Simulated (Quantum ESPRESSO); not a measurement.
# HfS2 (P-3m1): modes at Γ and the response to a field, part 2 of 3

Which modes does HfS2 (P-3m1) have at the zone centre?

Quantum ESPRESSO 7.5; DFT LDA, scalar-relativistic, plane waves, PseudoDojo norm-conserving pseudopotentials.

So far. Step 2 (A probe with smearing): A gap of 1.1 eV opens on this mesh, so the crystal is taken as an insulator; the start stands at -4.5 GPa. Step 4 (Ground state): The cell stands at -0.0077 GPa, close enough for phonons. The relaxed cell has a = 3.549, c = 5.675 Å (conventional setting).

### Step 5. Linear response at Γ

At q = 0 one unit cell holds all displacements; symmetry groups them into irreducible representations that are solved one by one. The response to a field gives ε∞ and the Born charges, which polar modes need.

File ph.in:

```
phonons
 &inputph
    prefix='x',
    outdir='./tmp',
    fildyn='g.dyn',
    tr2_ph=1.0d-18,
    epsil=.true.,
 /
0.000000000000 0.000000000000 0.000000000000
```

Launch:

```bash
$ OMP_NUM_THREADS=1 mpirun -n 4 ph.x -nk 4 -in ph.in > ph.out
```

What it wrote:

```text
[banners, grids, parts of the stress and lines that vanish by symmetry left out]
[banner, memory and clock lines left out]
Program PHONON v.7.5

     ./tmp/x.save/

     IMPORTANT: XC functional enforced from input :
     Exchange-correlation= PW
                           (   1   4   0   0   0   0   0)
     Any further DFT definition will be discarded
     Please, verify this is what you really want

     G-vector sticks info

     Reading collected, re-writing distributed wavefunctions in ./tmp/

     Number and degeneracy of irreps per q-point
       N         xq(1)         xq(2)         xq(3)   N irreps
       1   0.000000000   0.000000000   0.000000000       6
        1   2   1   1   2   2

     Calculation of q =    0.0000000   0.0000000   0.0000000

     phonons

     bravais-lattice index     =            4
     lattice parameter (alat)  =       6.7076  a.u.
     unit-cell volume          =     417.8778 (a.u.)^3
     number of atoms/cell      =            3
     number of atomic types    =            2
     kinetic-energy cut-off    =      58.0000  Ry
     charge density cut-off    =     232.0000  Ry
     convergence threshold     =      1.0E-18
     beta                      =       0.7000
     number of iterations used =            4
     Exchange-correlation= PW
                           (   1   4   0   0   0   0   0)

     celldm(1)=    6.70758  celldm(2)=    0.00000  celldm(3)=    1.59890
     celldm(4)=    0.00000  celldm(5)=    0.00000  celldm(6)=    0.00000

     crystal axes: (cart. coord. in units of alat)
               a(1) = (  1.0000  0.0000  0.0000 )
               a(2) = ( -0.5000  0.8660  0.0000 )
               a(3) = (  0.0000  0.0000  1.5989 )

     reciprocal axes: (cart. coord. in units 2 pi/alat)
               b(1) = (  1.0000  0.5774 -0.0000 )
               b(2) = (  0.0000  1.1547  0.0000 )
               b(3) = (  0.0000 -0.0000  0.6254 )

     Atoms inside the unit cell:

     Cartesian axes

     site n.  atom      mass           positions (alat units)
        1  Hf    178.4900   tau(    1) = (    0.00000    0.00000    0.00000  )
        2  S      32.0600   tau(    2) = (    0.50000    0.28868    1.19277  )
        3  S      32.0600   tau(    3) = (   -0.00000    0.57735    0.40613  )

     Computing dynamical matrix for
                    q = (   0.0000000   0.0000000   0.0000000 )

     13 Sym.Ops. (with q -> -q+G )

     G cutoff =  264.3990  (  24915 G-vectors)     FFT grid: ( 36, 36, 54)
     number of k points=    43
                       cart. coord. in units 2pi/alat
        k(    1) = (   0.0000000   0.0000000   0.0000000), wk =   0.0061728
        k(    2) = (   0.0000000   0.0000000   0.1563575), wk =   0.0123457
        k(    3) = (   0.0000000   0.0000000  -0.3127150), wk =   0.0061728
        [... further k-points left out ...]

     PseudoPot. # 1 for Hf read from file:
     ./pseudo/Hf.upf
     Pseudo is Norm-conserving + core correction, Zval = 12.0
     Using radial grid of 1618 points,  8 beta functions with:
                l(1) =   0
                l(2) =   0
                l(3) =   1
                l(4) =   1
                l(5) =   2
                l(6) =   2
                l(7) =   3
                l(8) =   3

     PseudoPot. # 2 for S  read from file:
     ./pseudo/S.upf
     Pseudo is Norm-conserving + core correction, Zval =  6.0
     Using radial grid of 1132 points,  6 beta functions with:
                l(1) =   0
                l(2) =   0
                l(3) =   1
                l(4) =   1
                l(5) =   2
                l(6) =   2

     Mode symmetry, D_3d (-3m)  point group:

     Electric field:
     Dielectric constant
     Born effective charges as d Force / d E

     Atomic displacements:
     There are    6 irreducible representations

     Representation     1      1 modes -  To be done

     Representation     2      2 modes -  To be done

     Representation     3      1 modes -  To be done

     Representation     4      1 modes -  To be done

     Representation     5      2 modes -  To be done

     Representation     6      2 modes -  To be done

     Alpha used in Ewald sum =   2.2000

     Electric Fields Calculation

      iter #   1   av.it.:  10.0
      thresh= 1.000E-02 alpha_mix =  0.700 |ddv_scf|^2 =  6.509E-06

      iter #   2   av.it.:  15.7
      thresh= 2.551E-04 alpha_mix =  0.700 |ddv_scf|^2 =  1.371E-05

      iter #   3   av.it.:  12.9
      thresh= 3.703E-04 alpha_mix =  0.700 |ddv_scf|^2 =  1.885E-08

      iter #   4   av.it.:  16.7
      thresh= 1.373E-05 alpha_mix =  0.700 |ddv_scf|^2 =  3.765E-10

      iter #   5   av.it.:  16.5
      thresh= 1.940E-06 alpha_mix =  0.700 |ddv_scf|^2 =  1.209E-11

      iter #   6   av.it.:  16.7
      thresh= 3.478E-07 alpha_mix =  0.700 |ddv_scf|^2 =  5.185E-13

      iter #   7   av.it.:  15.5
      thresh= 7.201E-08 alpha_mix =  0.700 |ddv_scf|^2 =  2.803E-14

      iter #   8   av.it.:  15.9
      thresh= 1.674E-08 alpha_mix =  0.700 |ddv_scf|^2 =  2.475E-16

      iter #   9   av.it.:  17.1
      thresh= 1.573E-09 alpha_mix =  0.700 |ddv_scf|^2 =  1.478E-17

      iter #  10   av.it.:  17.0
      thresh= 3.845E-10 alpha_mix =  0.700 |ddv_scf|^2 =  8.740E-19

     End of electric fields calculation

          Dielectric constant in cartesian axis

          (      12.752921384       0.000000000       0.000000000 )
          (      -0.000000000      12.752921384       0.000000000 )
          (      -0.000000000      -0.000000000       6.742805765 )

          Effective charges (d Force / dE) in cartesian axis without acoustic sum rule applied (asr)

           atom    1  Hf    Mean Z*:        5.41177
      Ex  (        7.04200       -0.00000        0.00000 )
      Ey  (       -0.00000        7.04200       -0.00000 )
      Ez  (        0.00000        0.00000        2.15132 )
           atom    2  S     Mean Z*:       -2.74071
      Ex  (       -3.57069        0.00000       -0.00000 )
      Ey  (        0.00000       -3.57069       -0.00000 )
      Ez  (        0.00000        0.00000       -1.08074 )
           atom    3  S     Mean Z*:       -2.74071
      Ex  (       -3.57069        0.00000        0.00000 )
      Ey  (       -0.00000       -3.57069       -0.00000 )
      Ez  (        0.00000        0.00000       -1.08074 )

          Effective charges Sum: Mean:       -0.06964
             -0.09938        0.00000        0.00000
              0.00000       -0.09938        0.00000
             -0.00000       -0.00000       -0.01017

          Effective charges (d Force / dE) in cartesian axis with asr applied:
           atom    1  Hf    Mean Z*:        5.43499
      E*x (        7.07512       -0.00000        0.00000 )
      E*y (       -0.00000        7.07512        0.00000 )
      E*z (       -0.00000       -0.00000        2.15471 )
           atom    2  S     Mean Z*:       -2.71749
      E*x (       -3.53756        0.00000       -0.00000 )
      E*y (        0.00000       -3.53756       -0.00000 )
      E*z (        0.00000        0.00000       -1.07736 )
           atom    3  S     Mean Z*:       -2.71749
      E*x (       -3.53756       -0.00000        0.00000 )
      E*y (       -0.00000       -3.53756        0.00000 )
      E*z (        0.00000       -0.00000       -1.07736 )

     Representation #   1 mode #   1

     Self-consistent Calculation

      iter #   1   av.it.:   9.3
      thresh= 1.000E-02 alpha_mix =  0.700 |ddv_scf|^2 =  4.327E-05

      iter #   2   av.it.:  14.8
      thresh= 6.578E-04 alpha_mix =  0.700 |ddv_scf|^2 =  1.550E-04

      iter #   3   av.it.:  13.6
      thresh= 1.245E-03 alpha_mix =  0.700 |ddv_scf|^2 =  3.136E-07

      iter #   4   av.it.:  14.6
      thresh= 5.600E-05 alpha_mix =  0.700 |ddv_scf|^2 =  9.556E-10

[...]
End of self-consistent calculation

     Convergence has been achieved

     Representation #   2 modes #   2   3

     Self-consistent Calculation

[...]
End of self-consistent calculation

     Convergence has been achieved

     Representation #   3 mode #   4

     Self-consistent Calculation

[...]
End of self-consistent calculation

     Convergence has been achieved

     Representation #   4 mode #   5

     Self-consistent Calculation

[...]
End of self-consistent calculation

     Convergence has been achieved

     Representation #   5 modes #   6   7

     Self-consistent Calculation

[...]
End of self-consistent calculation

     Convergence has been achieved

     Representation #   6 modes #   8   9

     Self-consistent Calculation

[...]
iter #   2   av.it.:  16.3
      thresh= 1.187E-04 alpha_mix =  0.700 |ddv_scf|^2 =  1.428E-07

      iter #   3   av.it.:  16.5
      thresh= 3.779E-05 alpha_mix =  0.700 |ddv_scf|^2 =  1.015E-09

      iter #   4   av.it.:  16.5
      thresh= 3.186E-06 alpha_mix =  0.700 |ddv_scf|^2 =  2.894E-11

      iter #   5   av.it.:  16.5
      thresh= 5.379E-07 alpha_mix =  0.700 |ddv_scf|^2 =  1.516E-13

      iter #   6   av.it.:  16.5
      thresh= 3.893E-08 alpha_mix =  0.700 |ddv_scf|^2 =  8.791E-16

      iter #   7   av.it.:  16.2
      thresh= 2.965E-09 alpha_mix =  0.700 |ddv_scf|^2 =  2.648E-17

      iter #   8   av.it.:  16.3
      thresh= 5.146E-10 alpha_mix =  0.700 |ddv_scf|^2 =  4.197E-19

     End of self-consistent calculation

     Convergence has been achieved

     Number of q in the star =    1
     List of q in the star:
          1   0.000000000   0.000000000   0.000000000

          Dielectric constant in cartesian axis

          (      12.752921384       0.000000000       0.000000000 )
          (      -0.000000000      12.752921384       0.000000000 )
          (      -0.000000000      -0.000000000       6.742805765 )

          Effective charges (d Force / dE) in cartesian axis without acoustic sum rule applied (asr)

           atom    1  Hf    Mean Z*:        5.41177
      Ex  (        7.04200       -0.00000        0.00000 )
      Ey  (       -0.00000        7.04200       -0.00000 )
      Ez  (        0.00000        0.00000        2.15132 )
           atom    2  S     Mean Z*:       -2.74071
      Ex  (       -3.57069        0.00000       -0.00000 )
      Ey  (        0.00000       -3.57069       -0.00000 )
      Ez  (        0.00000        0.00000       -1.08074 )
           atom    3  S     Mean Z*:       -2.74071
      Ex  (       -3.57069        0.00000        0.00000 )
      Ey  (       -0.00000       -3.57069       -0.00000 )
      Ez  (        0.00000        0.00000       -1.08074 )

          Effective charges Sum: Mean:       -0.06964
             -0.09938        0.00000        0.00000
              0.00000       -0.09938        0.00000
             -0.00000       -0.00000       -0.01017

          Effective charges (d Force / dE) in cartesian axis with asr applied:
           atom    1  Hf    Mean Z*:        5.43499
      E*x (        7.07512       -0.00000        0.00000 )
      E*y (       -0.00000        7.07512        0.00000 )
      E*z (       -0.00000       -0.00000        2.15471 )
           atom    2  S     Mean Z*:       -2.71749
      E*x (       -3.53756        0.00000       -0.00000 )
      E*y (        0.00000       -3.53756       -0.00000 )
      E*z (        0.00000        0.00000       -1.07736 )
           atom    3  S     Mean Z*:       -2.71749
      E*x (       -3.53756       -0.00000        0.00000 )
      E*y (       -0.00000       -3.53756        0.00000 )
      E*z (        0.00000       -0.00000       -1.07736 )

     Diagonalizing the dynamical matrix

     q = (    0.000000000   0.000000000   0.000000000 )

 **************************************************************************
     freq (    1) =       0.014039 [THz] =       0.468294 [cm-1]
     freq (    2) =       0.019633 [THz] =       0.654888 [cm-1]
     freq (    3) =       0.019633 [THz] =       0.654888 [cm-1]
     freq (    4) =       4.637090 [THz] =     154.676683 [cm-1]
     freq (    5) =       4.637090 [THz] =     154.676683 [cm-1]
     freq (    6) =       7.945656 [THz] =     265.038564 [cm-1]
     freq (    7) =       7.945656 [THz] =     265.038564 [cm-1]
     freq (    8) =       9.252201 [THz] =     308.620195 [cm-1]
     freq (    9) =      10.036733 [THz] =     334.789382 [cm-1]
 **************************************************************************

     Mode symmetry, D_3d (-3m)  point group:

     freq (   1-   1) =          0.5  [cm-1]   --> A_2u L_2'       I
     freq (   2-   3) =          0.7  [cm-1]   --> E_u  L_3'       I
     freq (   4-   5) =        154.7  [cm-1]   --> E_u  L_3'       I
     freq (   6-   7) =        265.0  [cm-1]   --> E_g  L_3        R
     freq (   8-   8) =        308.6  [cm-1]   --> A_2u L_2'       I
     freq (   9-   9) =        334.8  [cm-1]   --> A_1g L_1        R
```

Elapsed: 6.6 min, on 4 MPI ranks of Arm Neoverse V1, shared host.

Numbers from this step:

```yaml
miss_of_the_charge_sum_rule: 0.09938 e
largest_acoustic_frequency_at_the_zone_centre_before_the_sum_rule: 0.65 cm⁻¹
highest_optical_zone_centre_mode_no_lo_to_term: 334.8 cm⁻¹
lowest_optical_zone_centre_mode: 154.7 cm⁻¹
mean_high_frequency_dielectric_constant: 10.75
largest_born_charge_in_size_third_of_the_trace: 5.412 e
```

Born charge (rows field, columns displacement), before the sum rule (e), principal values of the symmetric part by kind of site:

| atom | atoms with these values | low | middle | high | mean |
| --- | --- | --- | --- | --- | --- |
| Hf1 | 1 | 2.15 | 7.04 | 7.04 | 5.41 |
| S2 | 2 | -3.57 | -3.57 | -1.08 | -2.74 |

In full for S2:

```
-3.57  0.00  0.00
 0.00 -3.57  0.00
 0.00  0.00 -1.08
```

High-frequency dielectric tensor:

```
12.75  0.00  0.00
 0.00 12.75  0.00
 0.00  0.00  6.74
```

The acoustic modes at Γ come out as far as 0.7 cm⁻¹ from zero, where they should vanish, a small numerical error; the Born charges miss their sum rule by 0.099 e, too much: mesh or cutoff is short for the field response.

### Step 6. Modes with the sum rule

A rigid shift of the crystal must cost nothing, but grids and finite bases break this; the acoustic sum rule is imposed before the matrix is diagonalised again. With Born charges the intensities follow, and the static dielectric tensor.

File dynmat.in:

```
 &input
    fildyn='g.dyn',
    asr='crystal',
    fileig='dynmat.eig',
    lperm=.true.,
 /
```

Launch:

```bash
$ dynmat.x -in dynmat.in > dynmat.out
```

What it wrote:

```text
[banner, memory and clock lines left out]
Program DYNMAT v.7.5

     Reading Dynamical Matrix from file g.dyn
     ...Force constants read
     ...epsilon and Z* read
     Acoustic Sum Rule: || Z*(ASR) - Z*(orig)|| =    8.135535E-02
     Acoustic Sum Rule: ||dyn(ASR) - dyn(orig)||=    7.745715E-06
     A direction for q was not specified:TO-LO splitting will be absent

     Polarizability (A^3 units)
     multiply by 0.235302 for Clausius-Mossotti correction
        57.914681   -0.000000   -0.000000
         0.000000   57.914681   -0.000000
         0.000000    0.000000   28.298731

     IR activities are in (D/A)^2/amu units

# mode   [cm-1]    [THz]      IR
    1     -0.00   -0.0000    0.0000
    2      0.00    0.0000    0.0000
    3      0.00    0.0000    0.0000
    4    154.68    4.6372   24.4815
    5    154.68    4.6372   24.4815
    6    265.04    7.9457    0.0000
    7    265.04    7.9457    0.0000
    8    308.62    9.2522    2.2706
    9    334.79   10.0367    0.0000

Electronic dielectric permittivity tensor (relative, adimensional)
        12.752921   -0.000000   -0.000000
         0.000000   12.752921   -0.000000
         0.000000    0.000000    6.742806

 ... with zone-center polar mode contributions
        47.996258    0.000000   -0.000000
         0.000000   47.996258    0.000000
        -0.000000    0.000000    7.563910

[end of the log left out, with the tail of the file of modes that dynmat.x writes under the same name]
```

Run time: 0.45 s. Hardware: 1 thread.

Numbers from this step:

```
mean static dielectric constant : 34.52
```

Unit eigenvectors of the mass-weighted matrix after the sum rule; no LO-TO term. The modes at Γ (shares of kinetic energy by element, %):

| mode | frequency (cm⁻¹) | symmetry | Hf % | S % |
| --- | --- | --- | --- | --- |
| 1 | 0.0 | acoustic | 74 | 26 |
| 2 | 0.0 | acoustic | 74 | 26 |
| 3 | 0.0 | acoustic | 74 | 26 |
| 4 | 154.7 | Eu | 26 | 74 |
| 5 | 154.7 | Eu | 26 | 74 |
| 6 | 265.0 | Eg | 0 | 100 |
| 7 | 265.0 | Eg | 0 | 100 |
| 8 | 308.6 | A2u | 26 | 74 |
| 9 | 334.8 | A1g | 0 | 100 |

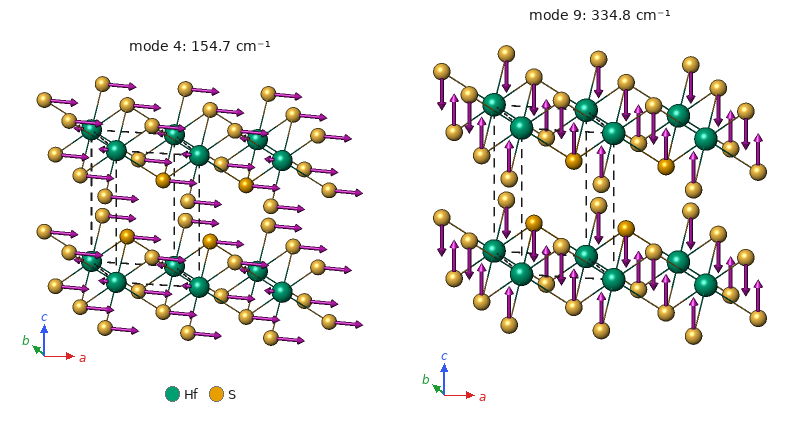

Displacement patterns of modes 4 and 9 at Γ; arrows are exaggerated. 2×1×1 cells are drawn. Some periodic images of atoms are drawn too.

Degenerate modes summed, no LO-TO term. Infrared lines, with heights relative to the strongest:

| position (cm⁻¹) | lines merged | label | IR intensity, relative |
| --- | --- | --- | --- |
| 155 | 2 | Eu | 100 |
| 265 | 2 | Eg | 0.0 |
| 309 | 1 | A2u | 4.6 |
| 335 | 1 | A1g | 0.0 |

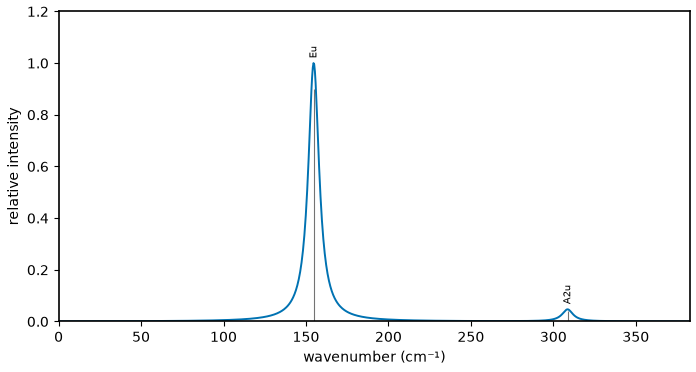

The infrared spectrum, broadened with Lorentzians of width 8 cm⁻¹; bars mark the lines.

Static dielectric tensor (ions relaxed, fixed cell):

```
48.00  0.00  0.00
 0.00 48.00  0.00
 0.00  0.00  7.56
```

The rule moves no optical mode by more than 0.1 cm⁻¹.

(Continued in part 3 of 3.)

[Host names and launcher messages were left out of these logs when they were recorded.]

[Logs are printed without paths, hosts, clocks, repeated set-up lines and the standing remarks that a program may print on its own settings, such as how far it seeks lower states.]

[Hosts, paths, dates, database ids (printed as entryN), source tags and the programs' standing remarks are cut or masked in the printed files.]
